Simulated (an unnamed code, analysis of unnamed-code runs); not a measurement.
# BaPdF4 (I4/mcm), V_F hop (3.1 Å): attempt frequency at charge +1

Aim: the prefactor of a hop in BaPdF4 (I4/mcm) (V_F hop (3.1 Å), charge +1) from the modes of the moving atom at the start and at the top of a path found beforehand. Model: a cell of 48 host atoms with 1 F taken out.

Method: plane-wave PAW DFT, r2SCAN; finite-difference force constants of the moving atom alone, in the unnamed code.

**1. Set-up**

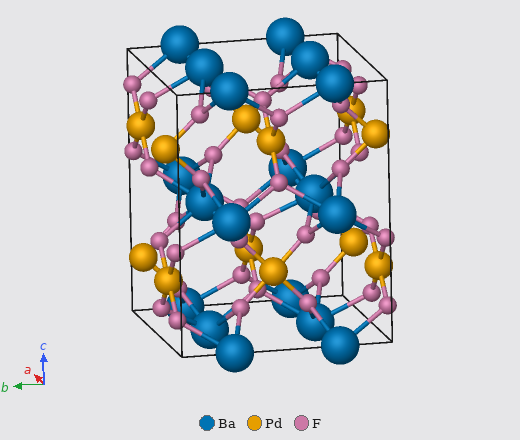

The starting structure, seen from a free direction (barium blue, palladium orange, fluorine pink). Some periodic images of atoms are drawn too.

The cell holds 47 atoms: 8 Ba, 8 Pd and 31 F. Cell: a = 8.742 Å, b = 8.742 Å, c = 10.879 Å, α = 90.0°, β = 90.0°, γ = 90.0°. It derives from BaPdF4 (space group I4/mcm). Nearest the centre at fractional (0.500, 0.750, 0.250): F20 at 1.48 Å, Ba3 at 2.28 Å, Ba8 at 2.28 Å, F37 at 2.83 Å, F41 at 2.83 Å, F31 at 2.88 Å, F47 at 2.88 Å, Pd12 at 3.44 Å. The cell carries charge +1.

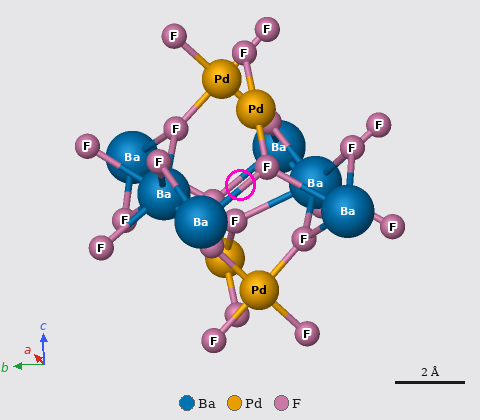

The atoms within 5 Å of the centre. A ring marks the middle of the ideal hop wherever no atom is near it.

The cell's shortest repeat is 8.7 Å.

**2. Vibrations of the moving atom at the start point**

Harmonic transition-state theory takes the prefactor from the modes at the minimum and at the top. Only the moving atom is displaced, by 0.02 Å, which takes six displaced runs and a reference; the host's atoms are held.

File qp1.start.modes/input.yaml:

```yaml
crystal:
  lattice:
    - [6.18121815, 6.18121815, 0.0]
    - [-6.18121815, 6.18121815, 0.0]
    - [0.0, 0.0, 10.87948385]
  atoms:
    - { symbol: Ba, position: [-0.0040107, 0.0003173, 0.75228487] }
    - { symbol: Ba, position: [0.00364873, 0.49795698, 0.25046608] }
    - { symbol: Ba, position: [0.5097451, 0.00995805, 0.23896788] }
    - { symbol: Ba, position: [0.49781276, 0.49865657, 0.75231799] }
    - { symbol: Ba, position: [0.00355914, 0.00172237, 0.25033933] }
    - { symbol: Ba, position: [-0.00391013, 0.49907296, 0.75231396] }
    - { symbol: Ba, position: [0.49779429, 0.00107445, 0.75241489] }
    - { symbol: Ba, position: [0.50978822, 0.48974942, 0.23929554] }
    - { symbol: Pd, position: [0.25594108, 0.2495669, 0.49882359] }
    - { symbol: Pd, position: [0.25127649, 0.74975123, 0.00358899] }
    - { symbol: Pd, position: [0.75343212, 0.24991976, -0.00260677] }
    - { symbol: Pd, position: [0.74412588, 0.74983949, 0.49795554] }
    - { symbol: Pd, position: [0.24809896, 0.24975941, -0.00187944] }
    - { symbol: Pd, position: [0.24537595, 0.75006473, 0.50331484] }
    - { symbol: Pd, position: [0.75103493, 0.24976626, 0.50024103] }
    - { symbol: Pd, position: [0.74879592, 0.74979413, 0.00355213] }
    - { symbol: F, position: [0.09479574, 0.24986532, 0.13166009] }
    - { symbol: F, position: [0.07262999, 0.74956574, 0.62245941] }
    - { symbol: F, position: [0.58720224, 0.24981803, 0.6259472] }
    - { symbol: F, position: [0.58863114, 0.74976981, 0.13413299] }
    - { symbol: F, position: [0.08194505, 0.24964858, 0.87561245] }
    - { symbol: F, position: [0.09812358, 0.75006072, 0.36994944] }
    - { symbol: F, position: [0.5931441, 0.24974105, 0.36877146] }
    - { symbol: F, position: [0.58657594, 0.74982025, 0.87636459] }
    - { symbol: F, position: [0.40300723, 0.24985084, 0.86647848] }
    - { symbol: F, position: [0.91515347, 0.24979794, 0.37423538] }
    - { symbol: F, position: [0.90739116, 0.74972699, 0.87425194] }
    - { symbol: F, position: [0.26460684, 0.41734032, 0.37472364] }
    - { symbol: F, position: [0.24645108, 0.90987879, 0.8750023] }
    - { symbol: F, position: [0.74677624, 0.41108216, 0.87080684] }
    - { symbol: F, position: [0.74579815, 0.90983592, 0.3697441] }
    - { symbol: F, position: [0.41712797, 0.25001066, 0.12004127] }
    - { symbol: F, position: [0.39978066, 0.74995205, 0.63122617] }
    - { symbol: F, position: [0.90929842, 0.24976131, 0.62981258] }
    - { symbol: F, position: [0.91134389, 0.7497472, 0.13078278] }
    - { symbol: F, position: [0.24716312, 0.41387062, 0.62354241] }
    - { symbol: F, position: [0.25701986, 0.90822905, 0.13433497] }
    - { symbol: F, position: [0.75930582, 0.41030047, 0.12549797] }
    - { symbol: F, position: [0.74382672, 0.90961568, 0.62550252] }
    - { symbol: F, position: [0.24715074, 0.08507658, 0.62342982] }
    - { symbol: F, position: [0.2571157, 0.59137618, 0.13442922] }
    - { symbol: F, position: [0.75930706, 0.08947911, 0.12543821] }
    - { symbol: F, position: [0.74392133, 0.59012636, 0.62553423] }
    - { symbol: F, position: [0.26466702, 0.0819167, 0.37461643] }
    - { symbol: F, position: [0.24649852, 0.58952491, 0.87505895] }
    - { symbol: F, position: [0.74684103, 0.0887531, 0.87082275] }
    - { symbol: F, position: [0.74598527, 0.58977032, 0.36982118] }
  symmetry: { detect: false }
total_charge: 1
basis:
  ecutwfc: 500
  xc_grid: 2
hamiltonian:
  xc: r2scan
kpoints:
  mp_grid: { grid: [1, 1, 1] }
scf:
  occupations: { method: fixed }
  max_iter: 150
phonons:
  supercell: [1, 1, 1]
  displaced_sites: [19]
  amplitude: 0.02
```

Run with:

```sh
$ dft run input.yaml --threads 4 --pin off --max-ram 7536MiB --backend cpu --events-out ev --progress --plain --runs-dir out
```

Numbers of over 12 decimals in the logs are rounded to 6 here.

The program printed:

```text
[... repeated set-up lines and file paths are left out, and long positions are rounded to six places ...]
Warning: basis.xc_grid 2: finite-displacement phonons take 5 at the least, and a number is run as typed, so the frequencies can be off [figures from the program's tests cut]
Engine: dft, x86_64-unknown-linux-gnu
Pseudopotentials: kind: paw
Pseudopotential: Ba, paw, valence charge 10, recommended cutoff 500 eV (meta_gga), Ba.paw
Pseudopotential: Pd, paw, valence charge 18, recommended cutoff 500 eV (meta_gga), Pd.paw
Pseudopotential: F, paw, valence charge 7, recommended cutoff 500 eV (meta_gga), F.paw
Functional definition: r2SCAN
  parameter k0 = 0.174
  parameter k1 = 0.065
  parameter a1 = 4.9479
  exchange = r2scan_x(k0 = k0, k1 = k1, a1 = a1)
  correlation = r2scan_c
Crystal: 47 atoms, lattice volume = 831.355 Å³
Basis set: ecut = 500 eV, 21055 PW (Γ), exchange–correlation on 128×128×160 points (8 copies of the dense FFT grid, shifted against one another)
Bands: 267, of which v1, the nominal top of the filled ones, is band 220 counted from 1 (219 counted from 0)
Symmetry: 1 space group operations
k-points: 1
Non-local potential: Ba, projectors of the file, l = 0: 3, l = 1: 2, l = 2: 2, l = 3: 2
Non-local potential: Pd, projectors of the file, l = 0: 2, l = 1: 2, l = 2: 2, l = 3: 1
Non-local potential: F, projectors of the file, l = 0: 2, l = 1: 2, l = 2: 1
PAW form: soft (Blöchl's): semilocal exchange-correlation on the pseudo side does not see the compensation charge
PAW frozen core: Ba, regenerated for the run's functional (the file was generated under x = pbe(κ = 0.804, μ = 0.219515), c = pbe(β = 0.066725))
PAW frozen core: Pd, regenerated for the run's functional (the file was generated under x = pbe(κ = 0.804, μ = 0.219515), c = pbe(β = 0.066725))
PAW frozen core: F, regenerated for the run's functional (the file was generated under x = pbe(κ = 0.804, μ = 0.219515), c = pbe(β = 0.066725))
PAW one-centre angular grid: Ba, 302 points (default); XC on 160 Gauss nodes
PAW one-centre angular grid: Pd, 590 points (default); XC on 160 Gauss nodes
PAW one-centre angular grid: F, 302 points (default); XC on 160 Gauss nodes
Initial density: superposition of atomic densities (neutral atoms scaled as one to the charged cell's electrons: chi_scale 0, normalization atom), corrected by the library's trained network
Initial wavefunctions: pseudopotential atomic-orbital guess
Functional: x = r2scan, c = r2scan; τ floored in thin density (d = 2e-4 eV/Å³)
SCF iter   1: F=—  HF=-128750.970002 eV  |F-HF|=—  |Δ(HF+E_count)|=         —  Δρ=1.83e-2  dr2=2.56e0  dr2_τ=1.96e0  ethr=1.77e-3  ⟨swp⟩=5.0  Hψ=879  notcnv=0  defer=44
preconditioner: auto → Resta (q_TF=auto, 2.454 Å⁻¹)  ε∞=3.7  [insulator: Δε(μ)=1.148 eV  Ē_g=15.193 eV  n_scr=220 (ndim 8)  ℏωp=25.0 eV  f_vac=0.143  ε∞_Penn≈3.7]
SCF iter   2: F=—  HF=-128751.198677 eV  |F-HF|=—  |Δ(HF+E_count)|=   2.29e-1  Δρ=6.43e-3  dr2=2.81e-1  dr2_τ=5.26e-2  ethr=5.83e-4  ⟨swp⟩=3.0  Hψ=422  notcnv=0  defer=44
SCF iter   3: F=—  HF=-128751.169729 eV  |F-HF|=—  |Δ(HF+E_count)|=   2.89e-2  Δρ=2.99e-3  dr2=9.44e-2  dr2_τ=5.51e-3  ethr=6.39e-5  ⟨swp⟩=2.0  Hψ=441  notcnv=0  defer=45
SCF iter   4: F=—  HF=-128751.151371 eV  |F-HF|=—  |Δ(HF+E_count)|=   1.84e-2  Δρ=1.55e-3  dr2=1.94e-2  dr2_τ=1.97e-3  ethr=2.15e-5  ⟨swp⟩=3.0  Hψ=491  notcnv=0  defer=45
SCF iter   5: F=—  HF=-128751.148205 eV  |F-HF|=—  |Δ(HF+E_count)|=   3.17e-3  Δρ=5.43e-4  dr2=2.49e-3  dr2_τ=1.96e-4  ethr=4.40e-6  ⟨swp⟩=3.0  Hψ=451  notcnv=0  defer=45
SCF iter   6: F=—  HF=-128751.148544 eV  |F-HF|=—  |Δ(HF+E_count)|=   3.38e-4  Δρ=3.79e-4  dr2=1.03e-3  dr2_τ=1.06e-4  ethr=5.66e-7  ⟨swp⟩=2.0  Hψ=442  notcnv=0  defer=44
SCF iter   7: F=—  HF=-128751.148442 eV  |F-HF|=—  |Δ(HF+E_count)|=   1.02e-4  Δρ=8.86e-5  dr2=7.62e-5  dr2_τ=5.32e-6  ethr=2.33e-7  ⟨swp⟩=2.0  Hψ=439  notcnv=0  defer=40
SCF iter   8: F=—  HF=-128751.148436 eV  |F-HF|=—  |Δ(HF+E_count)|=   6.04e-6  Δρ=6.63e-5  dr2=3.63e-5  dr2_τ=3.00e-6  ethr=1.73e-8  ⟨swp⟩=2.0  Hψ=448  notcnv=0  defer=39
SCF iter   9: F=—  HF=-128751.149651 eV  |F-HF|=—  |Δ(HF+E_count)|=   1.22e-3  Δρ=1.60e-5  dr2=2.39e-6  dr2_τ=2.19e-7  ethr=8.24e-9  ⟨swp⟩=2.0  Hψ=445  notcnv=0  defer=39
SCF iter  10: F=—  HF=-128751.149652 eV  |F-HF|=—  |Δ(HF+E_count)|=   1.22e-6  Δρ=7.10e-6  dr2=4.29e-7  dr2_τ=3.32e-8  ethr=5.43e-10  ⟨swp⟩=2.0  Hψ=405  notcnv=0  defer=39
[...]
SCF 1 converged in 14 iterations: F = -128751.149652 eV  dr2 = 5.47e-10
  greatest PAW one-centre occupation: 1.003 electrons in one spin orbital (limit 2), on the Pd atom at site 13 (counted from 0), in its partial waves of l = 0
Initial density: handed on by an earlier stage of this run
Initial wavefunctions: those handed on with the density
[...]
SCF 2 converged in 2 iterations: F = -128751.149652 eV  dr2 = 1.55e-10
[...]
SCF 3 converged in 10 iterations: F = -128751.148444 eV  dr2 = 3.75e-11
[...]
SCF 4 converged in 7 iterations: F = -128751.148576 eV  dr2 = 5.77e-11
[...]
SCF 5 converged in 10 iterations: F = -128751.148464 eV  dr2 = 3.76e-11
[...]
SCF 6 converged in 7 iterations: F = -128751.148556 eV  dr2 = 5.73e-11
[...]
SCF 7 converged in 10 iterations: F = -128751.148303 eV  dr2 = 6.43e-11
[...]
SCF 8 converged in 7 iterations: F = -128751.147942 eV  dr2 = 8.66e-11
the harmonic batch is solved at displacements of 0.01 Å and a dr2 threshold of 1.0e-9 eV too, to whose constants those of the typed 0.02 Å and 1.0e-9 eV are held (scf.occupations.method, Limitations)
[...]
SCF 9 converged in 14 iterations: F = -128751.149652 eV  dr2 = 5.47e-10
[...]
SCF 10 converged in 2 iterations: F = -128751.149652 eV  dr2 = 1.55e-10
Initial wavefunctions: pseudopotential atomic-orbital guess (no wavefunctions were taken with the density)
[...]
SCF 11 converged in 9 iterations: F = -128751.149333 eV  dr2 = 4.94e-11
[...]
SCF 12 converged in 9 iterations: F = -128751.149400 eV  dr2 = 4.91e-11
[...]
SCF 13 converged in 9 iterations: F = -128751.149343 eV  dr2 = 4.95e-11
[...]
SCF 14 converged in 9 iterations: F = -128751.149390 eV  dr2 = 4.92e-11
[...]
SCF 15 converged in 10 iterations: F = -128751.149349 eV  dr2 = 1.57e-11
[...]
SCF iter   1: F=—  HF=-128751.147994 eV  |F-HF|=—  |Δ(HF+E_count)|=         —  Δρ=1.45e-4  dr2=7.25e-5  dr2_τ=7.99e-6  ethr=1.26e-7  ⟨swp⟩=3.0  Hψ=1571  notcnv=0  defer=45
SCF iter   2: F=—  HF=-128751.148007 eV  |F-HF|=—  |Δ(HF+E_count)|=   1.32e-5  Δρ=6.87e-5  dr2=1.58e-5  dr2_τ=2.01e-6  ethr=1.65e-8  ⟨swp⟩=2.0  Hψ=428  notcnv=0  defer=45
SCF iter   3: F=—  HF=-128751.149191 eV  |F-HF|=—  |Δ(HF+E_count)|=   1.18e-3  Δρ=2.18e-5  dr2=4.14e-6  dr2_τ=3.39e-7  ethr=3.60e-9  ⟨swp⟩=2.0  Hψ=442  notcnv=0  defer=39
SCF iter   4: F=—  HF=-128751.149191 eV  |F-HF|=—  |Δ(HF+E_count)|=   5.13e-7  Δρ=6.68e-6  dr2=4.48e-7  dr2_τ=2.28e-8  ethr=9.41e-10  ⟨swp⟩=2.0  Hψ=402  notcnv=0  defer=39
SCF iter   5: F=—  HF=-128751.149191 eV  |F-HF|=—  |Δ(HF+E_count)|=   3.00e-8  Δρ=3.82e-6  dr2=1.21e-7  dr2_τ=1.06e-8  ethr=1.02e-10  ⟨swp⟩=2.0  Hψ=448  notcnv=0  defer=39
SCF iter   6: F=—  HF=-128751.149191 eV  |F-HF|=—  |Δ(HF+E_count)|=   8.19e-9  Δρ=1.88e-6  dr2=2.72e-8  dr2_τ=2.61e-9  ethr=2.76e-11  ⟨swp⟩=2.0  Hψ=448  notcnv=0  defer=39
SCF iter   7: F=—  HF=-128751.149191 eV  |F-HF|=—  |Δ(HF+E_count)|=  3.49e-10  Δρ=5.87e-7  dr2=2.74e-9  dr2_τ=3.09e-10  ethr=6.17e-12  ⟨swp⟩=2.0  Hψ=447  notcnv=0  defer=39
SCF iter   8: F=—  HF=-128751.149191 eV  |F-HF|=—  |Δ(HF+E_count)|=  5.09e-10  Δρ=2.38e-7  dr2=5.15e-10  dr2_τ=4.85e-11  ethr=1.00e-12  ⟨swp⟩=2.0  Hψ=442  notcnv=0  defer=39
SCF iter   9: F=—  HF=-128751.149191 eV  |F-HF|=—  |Δ(HF+E_count)|=  1.16e-10  Δρ=1.20e-7  dr2=1.16e-10  dr2_τ=1.08e-11  ethr=1.00e-12  ⟨swp⟩=4.0  Hψ=931  notcnv=0
SCF iter  10: F=-128751.149191 eV  HF=-128751.149191 eV  |F-HF|=4.37e-11  |Δ(HF+E_count)|=  1.46e-11  Δρ=4.43e-8  dr2=1.60e-11  dr2_τ=1.43e-12  ethr=1.00e-12  ⟨swp⟩=4.0  Hψ=907  notcnv=0
SCF 16 converged in 10 iterations: F = -128751.149191 eV  dr2 = 1.60e-11
the harmonic batch's force constants are those of the typed 0.02 Å and are borne out by those of 0.01 Å (scf.occupations.method, Limitations); [...]
SCF converged after 2 iterations
Free energy (F): -128751.149652 eV
Harris-Foulkes:  -128751.149652 eV  (|F-HF|=8.73e-11)
Internal energy: -128751.149652 eV  (E = F + TS)
E sigma→0 (E₀):  -128751.149652 eV
Fermi energy:    5.412191 eV
--- Per-component energies (eV) ---
  E_band       = -4687.142474
  E_kinetic    = 11870.695302
  E_local      = -48666.016205  (includes V_loc(G=0)·N_el)
  E_nonlocal   = 4457.209749
  E_hartree    = 19499.240166
  E_xc         = -4977.192210
  E_vxc        = -6610.877736  (∫ρ·V_xc dr)
  E_paw        = -78471.328410  (= ΣΔE_a)
  E_vpaw       = -5192.502312  (= ΣTr[D̂ρ^β])
  E_aug_tail   = 0.033604  (compensation charges beyond the density's cutoff)
  E_vtau       = 455.835353  (kinetic-family band-sum trace: ∫τ·v_τ [+ j·A + Jᵃ·Aᵃ] dr)
  E_ewald      = -32459.765146
  E_core_change = -4.026503  (= ΣΔE_core)
  E_smearing   = -0.000000  (= −TS)
  E_closure    = -0.000000  (closes the sum)
  E_deformation_potential = 13.544036  (in the stress; not in F)
  Σ components = -128751.149652   (vs F -128751.149652, Δ=0.00e0)
--- Forces (eV/Å), atoms counted from 1 ---
  atom   1  Ba    -0.00253982     0.00177079     0.00250546
  atom   2  Ba    -0.00095360    -0.00199204     0.00139519
  atom   3  Ba    -0.00506347    -0.00496960    -0.00506335
  [... 4 atoms left out ...]
  atom   8  Ba    -0.00535367    -0.00600416    -0.00883699
  [... 1 atom left out ...]
  atom  10  Pd     0.00100179    -0.00218048     0.00917415
  [... 1 atom left out ...]
  atom  12  Pd     0.00678400     0.00982765    -0.00384424
  [... 3 atoms left out ...]
  atom  16  Pd     0.00424740     0.00097006    -0.00173368
  [... 3 atoms left out ...]
  atom  20  F     -0.00335027    -0.00235179     0.00755795
  [... 10 atoms left out ...]
  atom  31  F      0.00252732    -0.00306639     0.00577112
  [... 5 atoms left out ...]
  atom  37  F      0.00063633     0.00252182    -0.00420289
  [... 3 atoms left out ...]
  atom  41  F      0.00172362     0.00102479    -0.00393658
  [... 5 atoms left out ...]
  atom  47  F     -0.00336049     0.00206392     0.00593261
  max |Σ_I F_I| component: 2.17e-3 eV/Å
--- Band table (eV) ---
  k-point 0: bands = ["-81.1900", "-80.8236", "-80.5540", "-80.4999", [... 259 left out ...] "13.8107", "13.8989", "13.9006", "13.9657"]
--- Phonons: 6 displaced members + reference (amplitude 0.02 Å, Σ member SCF iterations 51) ---
  symmetry images taken by strict's conditions (phonons.symmetry_images: auto; settled by no image being taken that strict refuses)
  force constants formed among 1 of 47 sites (F 19); the other 46 at rest. The modes move the named sites alone.
  the frequencies, the zero-point energy and the sums are of the block with the acoustic sum rule laid on its rows. Row sums over every site: 2.5e-2 eV/Å² at the most
  transpose residual: 1.8e-3 eV/Å²
  largest component of a force at the reference: 7.6e-3 eV/Å on a named site, 1.6e-2 eV/Å on a site at rest
  frequencies among the named sites at Γ of the cell (cm⁻¹): 181.97 244.75 425.22
  unstable modes among the named sites: 0
  frequencies as built, with no sum rule (cm⁻¹): 182.21 244.58 424.34
  zero-point energy: 0.052814 eV/cell   skipped modes (ω ≤ 0): 0
  not written: the harmonic force-constant file, the file of eigenvectors (these modes' are written with the force constants), the density of states and the dispersion, which are of every site
```

It took 1.7 min on 4 threads of Intel Xeon Platinum 8488C (Sapphire Rapids), shared host; peak memory 1.4 GiB.

This step gave:

```yaml
free_energy: -128751.1497 eV
frequencies_of_moving_atom: 182.0, 244.7, 425.2 cm⁻¹ (negative: imaginary)
```

The three modes are 182, 245 and 425 cm⁻¹: all real, a minimum for this atom with the others held.

(Part 1 of 2 ends here.)

[Logs are printed without paths, hosts, clocks, repeated set-up lines and the standing remarks that a program may print on its own settings, such as how far it seeks lower states.]

[Hosts, paths, dates, database ids (printed as entryN), source tags and the programs' standing remarks are cut or masked in the printed files.]
